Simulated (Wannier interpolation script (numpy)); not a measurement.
# Spin Hall conductivity of Mo as the cell is strained

Mo in the cubic space group Im3̄m, a = 3.147 Å. The run is a PBE calculation with spin–orbit coupling in Quantum ESPRESSO; Wannier functions (6 × 6 × 6 k-points) carry it to the 144 × 144 × 144 points of the sum, with Fermi occupations at 300 K. Here σ^z_xy means spin along z carried along x by a field along y, in units of (ħ/e) S/cm; papers that use ħ/2e print twice the number. The other runs scale all edges of this cell.

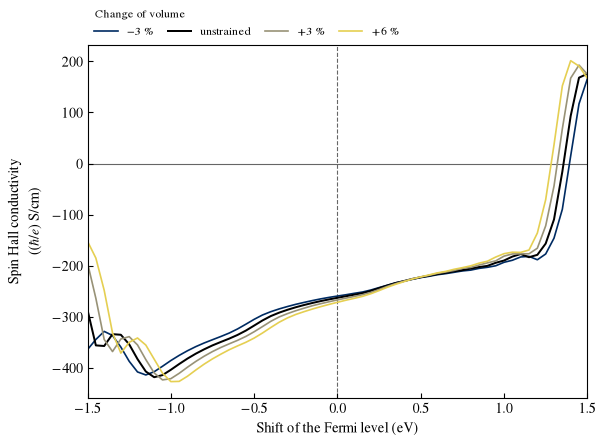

| change of volume | cell volume (Å³) | spin Hall conductivity σ^z_xy at the Fermi level ((ħ/e) S/cm) |
| --- | --- | --- |
| −3 % | 15.11 | −260 |
| unstrained | 15.58 | −263 |
| +3 % | 16.05 | −267 |
| +6 % | 16.52 | −272 |

At the Fermi level the spin Hall conductivity σ^z_xy stays within −272 to −260 (ħ/e) S/cm over the series. Each curve has its own Fermi level as zero. The sums over the strained cells run over 138 × 138 × 138 or 144 × 144 × 144 points. Only the intrinsic part is computed, which comes from the bands of the perfect crystal; scattering at impurities adds to it in experiment.

Measured cost of this study's runs, whether or not they are used above (PBE, spin-orbit, Mo, 1 atom, cutoff 925.2 eV), on shared hosts:

| program | run | k-mesh | hardware | runs | wall time |
| --- | --- | --- | --- | --- | --- |
| Quantum ESPRESSO's pw.x | SCF | 9×9×9 | 4 MPI ranks of Intel Xeon Platinum 8375C at 2.90GHz (Ice Lake) | 4 | 6.6 to 8.5 s each |
| Quantum ESPRESSO's pw.x | states at fixed density | 6×6×6 | 4 MPI ranks of Intel Xeon Platinum 8375C at 2.90GHz (Ice Lake) | 4 | 48 to 54 s each |
| Wannier interpolation script | sums over meshes up to 144×144×144 | 6×6×6 | 4 threads of Intel Xeon Platinum 8375C at 2.90GHz (Ice Lake) | 2 | 35 to 38 s each |
| Wannier interpolation script | sums over meshes up to 138×138×138 | 6×6×6 | 4 threads of Intel Xeon Platinum 8375C at 2.90GHz (Ice Lake) | 2 | 32 to 36 s each |

Each time is that of one step. Some steps read the files of earlier runs, which need not all be listed here.
